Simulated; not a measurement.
# Vibrational spectrum of crystalline BaF₂

Frankdicksonite (BaF₂, space group Fm3̄m, No. 225), a = 6.060 Å. The phonons were computed with LDA from force constants that density-functional perturbation theory gave on 4 × 4 × 4 wavevectors (a plane-wave cutoff of 1143 eV and 8 × 8 × 8 k-points). The density of states beside it is slightly smoothed.

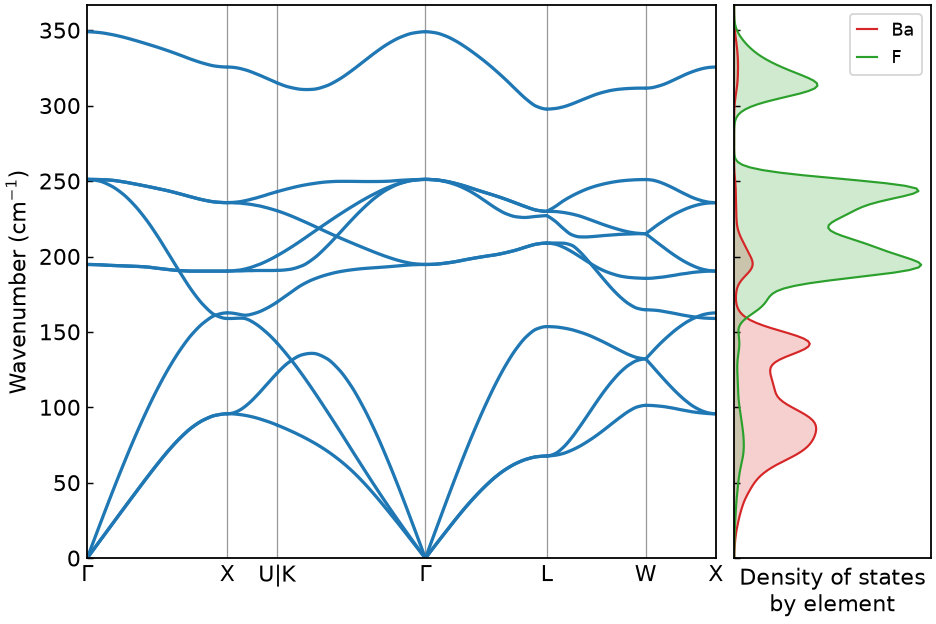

**Which of the acoustic branches coincide along a line from Γ?** Along Γ–X, for example, the two lowest branches coincide: they are the transverse acoustic pair, which reaches 95.8 cm⁻¹ at X.

**What do the slopes of the acoustic branches at Γ tell?** The slopes of the acoustic branches next to Γ give speeds of sound towards X of 2.3 km/s for the two transverse waves and 4.5 km/s for the longitudinal one.

**What is the widest gap in the spectrum on these lines?** It runs from 251 to 298 cm⁻¹, with eight branches below it.

**What is the highest frequency on the path, in cm⁻¹ and in meV?** 349 cm⁻¹, which is 43.3 meV.

F takes the larger part on both sides of the gap: about 65 % under it and about 95 % over it. Close to Γ the long-range electric field of the longitudinal optical vibrations matters: towards X the highest mode starts at 349 cm⁻¹, while without that field no zone-centre mode would lie above 251 cm⁻¹.

The run (DFPT phonons, LDA, BaF2, 3 atoms, k-mesh 8×8×8, cutoff 1142.9 eV, q-mesh 4×4×4) took 6.4 min on 8 threads of Arm Neoverse N1, shared host.
